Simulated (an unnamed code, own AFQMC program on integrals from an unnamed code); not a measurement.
# SnHO2+ (triplet): quantum Monte Carlo beside coupled cluster, def2-SVP

How near does AFQMC come to the top of the ladder for SnHO2+ (triplet)?

Program: unnamed code, Gaussian basis, and an in-house AFQMC program on its integrals; all values are calculated. Level of theory: def2-SVP, frozen cores. These are calculated values, not measurements.

The runs, in order: PBE (unrestricted); CCSD(T) on UHF; r2SCAN (unrestricted); PBE0 (unrestricted); CCSDT(Q) on UHF; B3LYP (unrestricted); CCSD(T) on UHF; wB97M-V (unrestricted); B2PLYP (unrestricted); CCSD(T) on UHF; PBE (unrestricted); r2SCAN (unrestricted); PBE0 (unrestricted); B3LYP (unrestricted); wB97M-V (unrestricted); B2PLYP (unrestricted); Phaseless AFQMC, CISD trial on UHF.

**1. The geometry**

The geometry is a PBE0/def2-TZVP stationary point (not a proven minimum) of the parent state, kept for this charge and spin. No spin-orbit coupling is included. Elements past krypton take def2 core potentials.

4 atoms, charge 1, spin multiplicity 3.

Atoms are counted from 1 here; the program's logs count them from 0.

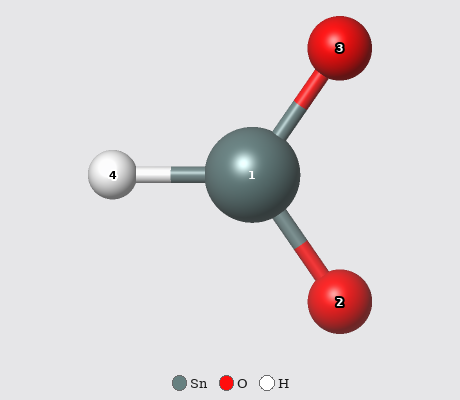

The structure; tin teal, oxygen red, hydrogen white; atoms are numbered from 1 in the order of the file.

**2. PBE (unrestricted)**

The input, in.yaml:

```yaml
crystal:
  periodic: [false, false, false]
  atoms:
    - {symbol: Sn, position_ang: [0.000000, -0.212615, 0.000000]}
    - {symbol: O, position_ang: [0.000000, 0.848893, -1.542727]}
    - {symbol: O, position_ang: [0.000000, 0.848893, 1.542727]}
    - {symbol: H, position_ang: [0.000000, -1.908891, 0.000000]}
basis:
  gaussian: {orbitals: def2-SVP}
total_charge: 1
magnetization: {spin_polarized: true, initial_magnetization: 2}
hamiltonian: {xc: {name: PBE}}
output: {orbitals: {seedname: orbitals}}
```

Command:

```console
$ dft run in.yaml --threads 1 --pin off --events-out ev --progress --plain --max-ram 5632MiB --backend cpu
```

Standard output:

```text
Functional definition: PBE
  name "PBE"
  cite "Perdew, Burke & Ernzerhof, Phys. Rev. Lett. 77, 3865 (1996) doi:10.1103/PhysRevLett.77.3865"
  parent pbe
  parameter kappa = 0.804
  parameter beta = 0.06672455060314922
  exchange = pbe_x(kappa = kappa, mu = beta*pi^2/3)
  correlation = pbe_c(beta = beta)
635 factors; their error is unknown
mean field evaluation 1: about -9886.6218 eV, gradient 8.1e1 eV
mean field evaluation 2: about -9567.0521 eV, gradient 2.0e2 eV
mean field evaluation 4: about -9917.0724 eV, gradient 2.2e1 eV
mean field evaluation 8: about -9920.3246 eV, gradient 1.3e-1 eV
mean field evaluation 16: about -9920.3076 eV, gradient 7.7e-4 eV
mean field evaluation 32: about -9920.0746 eV, gradient 8.9e-3 eV
mean field evaluation 64: about -9920.2499 eV, gradient 2.7e0 eV
mean field evaluation 96: about -9920.0201 eV, gradient 4.3e0 eV
mean field -9920.30762612 eV, -364.5645810339 hartree, gradient 8.6e-6 eV, S^2 2.010480; 13 other end points of the search recorded, 0 dependent functions left out
reference -9920.30765635 eV, -364.5645821450 hartree; 20, 18 occupied and 39, 41 virtual orbitals, 635 factors
Total energy: -9920.30765635 eV, -364.5645821450 hartree
```

Run time: 9.5 s. Hardware: 1 thread of AMD EPYC 7R13 (Zen 3), shared host; peak memory 1.6 GiB.

From the report: ⟨S²⟩ of the determinant 2.010 (pure triplet: 2.00).

**3. CCSD(T) on UHF**

Edit in.yaml of step 2 so:

```diff
@@ -11,3 +11,2 @@
 magnetization: {spin_polarized: true, initial_magnetization: 2}
-hamiltonian: {xc: {name: PBE}}
-output: {orbitals: {seedname: orbitals}}
+correlation: {method: ccsd_t, electrons: outside_noble_gas, hamiltonian_folder: ham}
```

Command:

```console
$ dft run in.yaml --threads 1 --pin off --events-out ev --progress --plain --max-ram 16896MiB --backend cuda --devices 0, --max-vram 18GiB
```

Standard output, shortened:

```text
Functional definition: HF
  name "HF"
  cite "Fock, Z. Phys. 61, 126 (1930) doi:10.1007/BF01340294"
  parent pbe
[...]
645 factors; integrals over basis functions are off by at most 4.3e-4 eV
[...]
mean field -9880.56530509 eV, -363.1040776742 hartree, gradient 3.8e-6 eV, S^2 2.023888; 15 other end points of the search recorded, 0 dependent functions left out
determinant -9880.56530509 eV, -363.1040776742 hartree, with singles and doubles -9890.89315028 eV, -363.4836189845 hartree
determinant -9879.93802739 eV, -363.0810256439 hartree, with singles and doubles -9890.11011076 eV, -363.4548428129 hartree
determinant -9878.10323570 eV, -363.0135982931 hartree, with singles and doubles -9889.66406833 eV, -363.4384510559 hartree
determinant -9874.11645089 eV, -362.8670866537 hartree, with singles and doubles -9884.30974792 eV, -363.2416834104 hartree
11 core orbitals not correlated: weight in the atoms' cores, before any rotation towards them, 0.791 or more for the frozen orbitals, at most 0.205 for the correlated occupied ones
reference -9880.56530509 eV, -363.1040776742 hartree; 9, 7 occupied and 39, 41 virtual orbitals, 645 factors
second order -9.47266541 eV of doubles, -0.00000000 eV of singles
cycle   1  -10.33101572 eV  change   -3.2e-3 eV  update   2.6e-3
[...]
cycle   9  -10.33532128 eV  change    6.1e-6 eV  update   8.7e-6
perturbative correction -0.26456035 eV, -0.0097224134 hartree
Total energy: -9891.16518672 eV, -363.4936161393 hartree
```

Wall time 10 s (1 × NVIDIA H100 80GB HBM3 with 1 thread of AMD EPYC 7R13 (Zen 3), shared host); peak host memory 1.6 GiB.

From the report: ⟨S²⟩ of the determinant 2.024 (pure triplet: 2.00); correlation -10.5999 eV; T1 0.025; largest double amplitude 0.06.

This run also writes the integrals to the folder ham.

**4. r2SCAN (unrestricted)**

Edit in.yaml of step 3 so:

```diff
@@ -11,2 +11,2 @@
 magnetization: {spin_polarized: true, initial_magnetization: 2}
-correlation: {method: ccsd_t, electrons: outside_noble_gas, hamiltonian_folder: ham}
+hamiltonian: {xc: {name: r2SCAN}}
```

Command:

```console
$ dft run in.yaml --threads 1 --pin off --events-out ev --progress --plain --max-ram 5632MiB --backend cpu
```

Standard output:

```text
Functional definition: r2SCAN
  name "r2SCAN"
  cite "Furness, Kaplan, Ning, Perdew & Sun, J. Phys. Chem. Lett. 11, 8208 (2020) doi:10.1021/acs.jpclett.0c02405"
  cite "Furness, Kaplan, Ning, Perdew & Sun, J. Phys. Chem. Lett. 11, 9248 (2020) doi:10.1021/acs.jpclett.0c03077"
  parent r2scan
  parameter k0 = 0.174
  parameter k1 = 0.065
  parameter a1 = 4.9479
  exchange = r2scan_x(k0 = k0, k1 = k1, a1 = a1)
  correlation = r2scan_c
635 factors; their error is unknown
mean field evaluation 1: about -9894.2960 eV, gradient 7.6e1 eV
mean field evaluation 2: about -9614.5520 eV, gradient 1.9e2 eV
mean field evaluation 4: about -9923.4501 eV, gradient 1.4e1 eV
mean field evaluation 8: about -9924.7714 eV, gradient 1.2e-1 eV
mean field evaluation 16: about -9924.7632 eV, gradient 5.3e-4 eV
mean field evaluation 32: about -9924.0778 eV, gradient 9.2e-5 eV
mean field -9924.76322363 eV, -364.7283212223 hartree, gradient 4.5e-6 eV, S^2 2.014985; 6 other end points of the search recorded, 0 dependent functions left out
reference -9924.76323450 eV, -364.7283216216 hartree; 20, 18 occupied and 39, 41 virtual orbitals, 635 factors
Total energy: -9924.76323450 eV, -364.7283216216 hartree
```

Run time: 11 s. Hardware: 1 thread of AMD EPYC 7R13 (Zen 3), shared host; peak memory 1.6 GiB.

From the report: ⟨S²⟩ of the determinant 2.015 (pure triplet: 2.00).

**5. PBE0 (unrestricted)**

Edit in.yaml of step 4 so:

```diff
@@ -11,2 +11,3 @@
 magnetization: {spin_polarized: true, initial_magnetization: 2}
-hamiltonian: {xc: {name: r2SCAN}}
+hamiltonian: {xc: {name: PBE0}}
+output: {orbitals: {seedname: orbitals}}
```

The command is unchanged.

Standard output, shortened:

```text
Functional definition: PBE0
  name "PBE0"
  cite "Adamo & Barone, J. Chem. Phys. 110, 6158 (1999) doi:10.1063/1.478522"
  cite "Perdew, Burke & Ernzerhof, Phys. Rev. Lett. 77, 3865 (1996) doi:10.1103/PhysRevLett.77.3865"
  parent pbe
[...]
645 factors; integrals over basis functions are off by at most 4.3e-4 eV
[...]
mean field -9920.29193752 eV, -364.5640044886 hartree, gradient 4.8e-6 eV, S^2 2.011983; 2 other end points of the search recorded, 0 dependent functions left out
reference -9920.29195944 eV, -364.5640052939 hartree; 20, 18 occupied and 39, 41 virtual orbitals, 645 factors
Total energy: -9920.29195944 eV, -364.5640052939 hartree
```

It took 3.2 s on 1 thread of AMD EPYC 7R13 (Zen 3), shared host; peak memory 1.6 GiB.

From the report: ⟨S²⟩ of the determinant 2.012 (pure triplet: 2.00).

**6. CCSDT(Q) on UHF**

Edit in.yaml of step 5 so:

```diff
@@ -11,3 +11,2 @@
 magnetization: {spin_polarized: true, initial_magnetization: 2}
-hamiltonian: {xc: {name: PBE0}}
-output: {orbitals: {seedname: orbitals}}
+correlation: {method: ccsdt_q, electrons: outside_noble_gas}
```

Command:

```console
$ dft run in.yaml --threads 1 --pin off --events-out ev --progress --plain --max-ram 16896MiB --backend cuda --devices 0, --max-vram 18GiB
```

Standard output, shortened:

```text
Functional definition: HF
  name "HF"
  cite "Fock, Z. Phys. 61, 126 (1930) doi:10.1007/BF01340294"
  parent pbe
[...]
1153 factors; integrals over basis functions are off by at most 2.5e-7 eV
[...]
mean field -9880.56566616 eV, -363.1040909433 hartree, gradient 3.8e-6 eV, S^2 2.023888; 16 other end points of the search recorded, 0 dependent functions left out
determinant -9880.56566616 eV, -363.1040909433 hartree, with singles and doubles -9890.89354039 eV, -363.4836333208 hartree
determinant -9879.93838771 eV, -363.0810388856 hartree, with singles and doubles -9890.11050239 eV, -363.4548572052 hartree
determinant -9878.10358901 eV, -363.0136112770 hartree, with singles and doubles -9889.66445197 eV, -363.4384651544 hartree
determinant -9874.11682031 eV, -362.8671002297 hartree, with singles and doubles -9884.31014401 eV, -363.2416979665 hartree
11 core orbitals not correlated: weight in the atoms' cores, before any rotation towards them, 0.791 or more for the frozen orbitals, at most 0.205 for the correlated occupied ones
reference -9880.56566616 eV, -363.1040909433 hartree; 9, 7 occupied and 39, 41 virtual orbitals, 1153 factors
second order -9.47271464 eV of doubles, -0.00000000 eV of singles
cycle   1  -9.88790132 eV  change   -4.2e-1 eV  update   1.1e-1
[...]
cycle  35  -10.64698700 eV  change   -3.8e-7 eV  update   5.9e-7
perturbative correction -0.03743203 eV, -0.0013756018 hartree
Total energy: -9891.25008518 eV, -363.4967361004 hartree
```

Wall time 14 s (1 × NVIDIA H100 80GB HBM3 with 1 thread of AMD EPYC 7R13 (Zen 3), shared host); peak host memory 1.6 GiB.

From the report: ⟨S²⟩ of the determinant 2.024 (pure triplet: 2.00); correlation -10.6844 eV; T1 0.027; largest double amplitude 0.07.

**7. B3LYP (unrestricted)**

Edit in.yaml of step 6 so:

```diff
@@ -11,2 +11,2 @@
 magnetization: {spin_polarized: true, initial_magnetization: 2}
-correlation: {method: ccsdt_q, electrons: outside_noble_gas}
+hamiltonian: {xc: {name: B3LYP}}
```

Command:

```console
$ dft run in.yaml --threads 1 --pin off --events-out ev --progress --plain --max-ram 5632MiB --backend cpu
```

Standard output, shortened:

```text
Functional definition: B3LYP
  name "B3LYP"
  cite "Stephens, Devlin, Chabalowski & Frisch, J. Phys. Chem. 98, 11623 (1994) doi:10.1021/j100096a001"
  cite "Becke, Phys. Rev. A 38, 3098 (1988) doi:10.1103/PhysRevA.38.3098"
  cite "Lee, Yang & Parr, Phys. Rev. B 37, 785 (1988) doi:10.1103/PhysRevB.37.785"
  cite "Vosko, Wilk & Nusair, Can. J. Phys. 58, 1200 (1980) doi:10.1139/p80-159"
[...]
645 factors; integrals over basis functions are off by at most 4.3e-4 eV
[...]
mean field -9926.37908607 eV, -364.7877030717 hartree, gradient 4.4e-6 eV, S^2 2.011633; 2 other end points of the search recorded, 0 dependent functions left out
reference -9926.37926717 eV, -364.7877097270 hartree; 20, 18 occupied and 39, 41 virtual orbitals, 645 factors
Total energy: -9926.37926717 eV, -364.7877097270 hartree
```

Run time: 3.5 s. Hardware: 1 thread of AMD EPYC 7R13 (Zen 3), shared host; peak memory 1.6 GiB.

From the report: ⟨S²⟩ of the determinant 2.012 (pure triplet: 2.00).

**8. CCSD(T) on UHF**

Edit in.yaml of step 7 so:

```diff
@@ -8,5 +8,5 @@
 basis:
-  gaussian: {orbitals: def2-SVP}
+  gaussian: {orbitals: def2-TZVPP}
 total_charge: 1
 magnetization: {spin_polarized: true, initial_magnetization: 2}
-hamiltonian: {xc: {name: B3LYP}}
+correlation: {method: ccsd_t, electrons: outside_noble_gas}
```

Command:

```console
$ dft run in.yaml --threads 1 --pin off --events-out ev --progress --plain --max-ram 16896MiB --backend cuda --devices 0, --max-vram 18GiB
```

Standard output, shortened:

```text
Functional definition: HF
  name "HF"
  cite "Fock, Z. Phys. 61, 126 (1930) doi:10.1007/BF01340294"
  parent pbe
[...]
953 factors; integrals over basis functions are off by at most 1.5e-3 eV
[...]
mean field -9886.60409058 eV, -363.3259989478 hartree, gradient 2.8e-6 eV, S^2 2.025859; 16 other end points of the search recorded, 0 dependent functions left out
determinant -9886.60409058 eV, -363.3259989478 hartree, with singles and doubles -9899.69380233 eV, -363.8070369821 hartree
determinant -9885.97441342 eV, -363.3028587392 hartree, with singles and doubles -9898.94508498 eV, -363.7795221269 hartree
determinant -9884.04557276 eV, -363.2319751522 hartree, with singles and doubles -9898.18458269 eV, -363.7515741833 hartree
determinant -9880.22179884 eV, -363.0914540524 hartree, with singles and doubles -9893.00751205 eV, -363.5613203463 hartree
11 core orbitals not correlated: weight in the atoms' cores, before any rotation towards them, 0.710 or more for the frozen orbitals, at most 0.285 for the correlated occupied ones
reference -9886.60409058 eV, -363.3259989478 hartree; 9, 7 occupied and 106, 108 virtual orbitals, 953 factors
second order -12.24145449 eV of doubles, -0.00000000 eV of singles
cycle   1  -13.00554822 eV  change    -1.4e0 eV  update   2.4e-2
[...]
cycle  12  -13.04563830 eV  change    9.1e-6 eV  update   2.0e-5
perturbative correction -0.46414798 eV, -0.0170571237 hartree
Total energy: -9900.11387686 eV, -363.8224744364 hartree
```

Wall time 11 s (1 × NVIDIA H100 80GB HBM3 with 1 thread of AMD EPYC 7R13 (Zen 3), shared host); peak host memory 1.6 GiB.

From the report: ⟨S²⟩ of the determinant 2.026 (pure triplet: 2.00); correlation -13.5098 eV; T1 0.022; largest double amplitude 0.06.

**9. wB97M-V (unrestricted)**

Edit in.yaml of step 8 so:

```diff
@@ -8,5 +8,6 @@
 basis:
-  gaussian: {orbitals: def2-TZVPP}
+  gaussian: {orbitals: def2-SVP}
 total_charge: 1
 magnetization: {spin_polarized: true, initial_magnetization: 2}
-correlation: {method: ccsd_t, electrons: outside_noble_gas}
+hamiltonian: {xc: {name: wB97M-V}}
+output: {orbitals: {seedname: orbitals}}
```

Command:

```console
$ dft run in.yaml --threads 1 --pin off --events-out ev --progress --plain --max-ram 5632MiB --backend cpu
```

Standard output, shortened:

```text
Functional definition: wB97M-V
  name "wB97M-V"
  cite "Mardirossian & Head-Gordon, J. Chem. Phys. 144, 214110 (2016) doi:10.1063/1.4952647"
  cite "Becke, J. Chem. Phys. 107, 8554 (1997) doi:10.1063/1.475007"
  cite "Vydrov & Van Voorhis, J. Chem. Phys. 133, 244103 (2010) doi:10.1063/1.3521275"
  # Of w^i u^j: cxij and so on, Table III.
[...]
  gx(w, u) = 1 - cx + cx01*u + cx10*w
  gss(w, u) = css00 + css04*u^4 + css10*w + css20*w^2 + css43*w^4*u^3
  gos(w, u) = cos00 + cos10*w + (cos20 + cos21*u)*w^2 + (cos60 + cos61*u)*w^6
[...]
      + integral(e_c_pw_mod_opposite_spin*gos(b97_w_opposite, b97_u_opposite)) + vv10(b, c)
645 factors; integrals over basis functions are off by at most 4.3e-4 eV
151 factors; integrals over basis functions are off by at most 6.6e-6 eV
[...]
mean field -9921.88435639 eV, -364.6225248024 hartree, gradient 1.1e-5 eV, S^2 2.012871; 2 other end points of the search recorded, 0 dependent functions left out
reference -9921.88439257 eV, -364.6225261321 hartree; 20, 18 occupied and 39, 41 virtual orbitals, 645 factors
Total energy: -9921.88439257 eV, -364.6225261321 hartree
```

It took 14 s on 1 thread of AMD EPYC 7R13 (Zen 3), shared host; peak memory 1.6 GiB.

From the report: ⟨S²⟩ of the determinant 2.013 (pure triplet: 2.00).

**10. B2PLYP (unrestricted)**

Edit in.yaml of step 9 so:

```diff
@@ -11,3 +11,3 @@
 magnetization: {spin_polarized: true, initial_magnetization: 2}
-hamiltonian: {xc: {name: wB97M-V}}
-output: {orbitals: {seedname: orbitals}}
+hamiltonian: {xc: {name: B2PLYP}}
+correlation: {electrons: outside_noble_gas}
```

Same command.

Standard output, shortened:

```text
Functional definition: B2PLYP
  name "B2PLYP"
  cite "Grimme, J. Chem. Phys. 124, 034108 (2006) doi:10.1063/1.2148954"
  cite "Becke, Phys. Rev. A 38, 3098 (1988) doi:10.1103/PhysRevA.38.3098"
  cite "Lee, Yang & Parr, Phys. Rev. B 37, 785 (1988) doi:10.1103/PhysRevB.37.785"
[...]
645 factors; integrals over basis functions are off by at most 4.3e-4 eV
[...]
mean field -9910.17177487 eV, -364.1920953707 hartree, gradient 8.2e-6 eV, S^2 2.014861; 4 other end points of the search recorded, 0 dependent functions left out
11 core orbitals not correlated: weight in the atoms' cores, before any rotation towards them, 0.846 or more for the frozen orbitals, at most 0.149 for the correlated occupied ones
reference -9910.17188745 eV, -364.1920995080 hartree; 9, 7 occupied and 39, 41 virtual orbitals, 645 factors
second order -12.00765365 eV of doubles, -0.00000000 eV of singles
Total energy: -9913.41395393 eV, -364.3112432538 hartree
```

It took 5.5 s on 1 thread of AMD EPYC 7R13 (Zen 3), shared host; peak memory 1.6 GiB.

From the report: ⟨S²⟩ of the determinant 2.015 (pure triplet: 2.00).

**11. CCSD(T) on UHF**

Edit in.yaml of step 10 so:

```diff
@@ -8,6 +8,5 @@
 basis:
-  gaussian: {orbitals: def2-SVP}
+  gaussian: {orbitals: "def2-QZVPP.json"}
 total_charge: 1
 magnetization: {spin_polarized: true, initial_magnetization: 2}
-hamiltonian: {xc: {name: B2PLYP}}
-correlation: {electrons: outside_noble_gas}
+correlation: {method: ccsd_t, electrons: outside_noble_gas}
```

Command:

```console
$ dft run in.yaml --threads 1 --pin off --events-out ev --progress --plain --max-ram 16896MiB --backend cuda --devices 0, --max-vram 18GiB
```

Standard output, shortened:

```text
Functional definition: HF
  name "HF"
  cite "Fock, Z. Phys. 61, 126 (1930) doi:10.1007/BF01340294"
  parent pbe
[...]
1432 factors; integrals over basis functions are off by at most 1.1e-3 eV
[...]
mean field -9886.87983596 eV, -363.3361324037 hartree, gradient 1.3e-6 eV, S^2 2.026020; 12 other end points of the search recorded, 0 dependent functions left out
determinant -9886.87983596 eV, -363.3361324037 hartree, with singles and doubles -9901.07934959 eV, -363.8579549049 hartree
determinant -9886.25413465 eV, -363.3131383048 hartree, with singles and doubles -9900.34648629 eV, -363.8310226751 hartree
determinant -9884.29008666 eV, -363.2409608724 hartree, with singles and doubles -9899.46894125 eV, -363.7987734898 hartree
11 core orbitals not correlated: weight in the atoms' cores, before any rotation towards them, 0.709 or more for the frozen orbitals, at most 0.286 for the correlated occupied ones
reference -9886.87983596 eV, -363.3361324037 hartree; 9, 7 occupied and 206, 208 virtual orbitals, 1432 factors
second order -13.32163581 eV of doubles, -0.00000000 eV of singles
cycle   1  -13.94427292 eV  change    -1.5e0 eV  update   2.9e-2
[...]
cycle  14  -13.99667124 eV  change    2.4e-6 eV  update   1.1e-5
perturbative correction -0.53344639 eV, -0.0196037932 hartree
Total energy: -9901.40995359 eV, -363.8701043779 hartree
```

Wall time 17 s (1 × NVIDIA H100 80GB HBM3 with 1 thread of AMD EPYC 7R13 (Zen 3), shared host); peak host memory 1.6 GiB.

From the report: ⟨S²⟩ of the determinant 2.026 (pure triplet: 2.00); correlation -14.5301 eV; T1 0.021; largest double amplitude 0.06.

**12. PBE (unrestricted)**

Edit in.yaml of step 11 so:

```diff
@@ -8,5 +8,6 @@
 basis:
-  gaussian: {orbitals: "def2-QZVPP.json"}
+  gaussian: {orbitals: def2-TZVP}
 total_charge: 1
 magnetization: {spin_polarized: true, initial_magnetization: 2}
-correlation: {method: ccsd_t, electrons: outside_noble_gas}
+hamiltonian: {xc: {name: PBE}}
+output: {orbitals: {seedname: orbitals}}
```

Command:

```console
$ dft run in.yaml --threads 1 --pin off --events-out ev --progress --plain --max-ram 5632MiB --backend cpu
```

Standard output, shortened:

```text
Functional definition: PBE
  name "PBE"
  cite "Perdew, Burke & Ernzerhof, Phys. Rev. Lett. 77, 3865 (1996) doi:10.1103/PhysRevLett.77.3865"
  parent pbe
[...]
734 factors; their error is unknown
[...]
mean field -9926.02554988 eV, -364.7747108562 hartree, gradient 1.6e-6 eV, S^2 2.010229; 13 other end points of the search recorded, 0 dependent functions left out
reference -9926.02558256 eV, -364.7747120573 hartree; 20, 18 occupied and 98, 100 virtual orbitals, 734 factors
Total energy: -9926.02558256 eV, -364.7747120573 hartree
```

Wall time 17 s (1 thread of AMD EPYC 7R13 (Zen 3), shared host); peak memory 1.6 GiB.

From the report: ⟨S²⟩ of the determinant 2.010 (pure triplet: 2.00).

**13. r2SCAN (unrestricted)**

Edit in.yaml of step 12 so:

```diff
@@ -11,3 +11,2 @@
 magnetization: {spin_polarized: true, initial_magnetization: 2}
-hamiltonian: {xc: {name: PBE}}
-output: {orbitals: {seedname: orbitals}}
+hamiltonian: {xc: {name: r2SCAN}}
```

Launched as before.

Standard output:

```text
Functional definition: r2SCAN
  name "r2SCAN"
  cite "Furness, Kaplan, Ning, Perdew & Sun, J. Phys. Chem. Lett. 11, 8208 (2020) doi:10.1021/acs.jpclett.0c02405"
  cite "Furness, Kaplan, Ning, Perdew & Sun, J. Phys. Chem. Lett. 11, 9248 (2020) doi:10.1021/acs.jpclett.0c03077"
  parent r2scan
  parameter k0 = 0.174
  parameter k1 = 0.065
  parameter a1 = 4.9479
  exchange = r2scan_x(k0 = k0, k1 = k1, a1 = a1)
  correlation = r2scan_c
734 factors; their error is unknown
mean field evaluation 1: about -9897.5839 eV, gradient 8.6e1 eV
mean field evaluation 2: about -9555.0939 eV, gradient 2.2e2 eV
mean field evaluation 4: about -9929.2294 eV, gradient 1.7e1 eV
mean field evaluation 8: about -9930.6077 eV, gradient 2.4e-1 eV
mean field evaluation 16: about -9930.6097 eV, gradient 2.2e-3 eV
mean field evaluation 32: about -9929.8182 eV, gradient 1.3e-1 eV
mean field -9930.60965654 eV, -364.9431736690 hartree, gradient 1.4e-5 eV, S^2 2.014945; 6 other end points of the search recorded, 0 dependent functions left out
reference -9930.60966582 eV, -364.9431740098 hartree; 20, 18 occupied and 98, 100 virtual orbitals, 734 factors
Total energy: -9930.60966582 eV, -364.9431740098 hartree
```

Run time: 19 s. Hardware: 1 thread of AMD EPYC 7R13 (Zen 3), shared host; peak memory 1.6 GiB.

From the report: ⟨S²⟩ of the determinant 2.015 (pure triplet: 2.00).

[end of part 1 of 2]
